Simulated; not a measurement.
# Zr on the Y site in YOF: how the atoms around it move

Zr on the Y site in YOF, a crystal with space group R3̄m: charge state +1, in a supercell of 36 atoms. The atoms were relaxed with PBEsol.

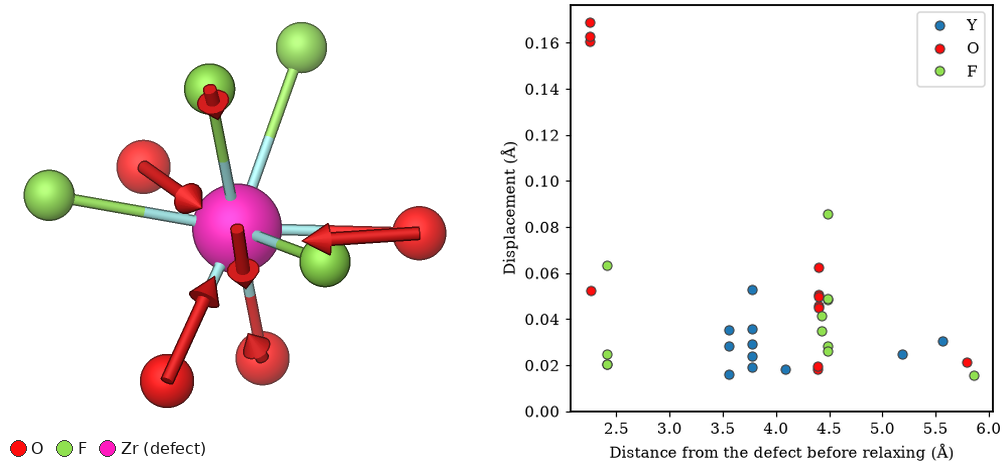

Left: the surroundings of the defect before relaxing, with arrows 9 times as long as the displacements. Right: how far each other atom moves.

The nearest neighbours of the Zr atom are four O and four F. Some of them move toward it and others away: O from 2.25–2.26 Å to 2.05–2.08 Å; F from 2.41 Å to 2.45–2.48 Å. Zr itself leaves the site's centre by 0.13 Å. The largest displacement of another atom is 0.17 Å; beyond 3.3 Å, half the shortest distance between a defect and its periodic image, no atom moves by more than 0.09 Å.

Measured cost: 50 s on 2 threads of Arm Neoverse V2, shared host (relaxation of atoms, PBEsol, Y11ZrO12F12, 36 atoms, charge +1, k-mesh 1×1×1, cutoff 420 eV).
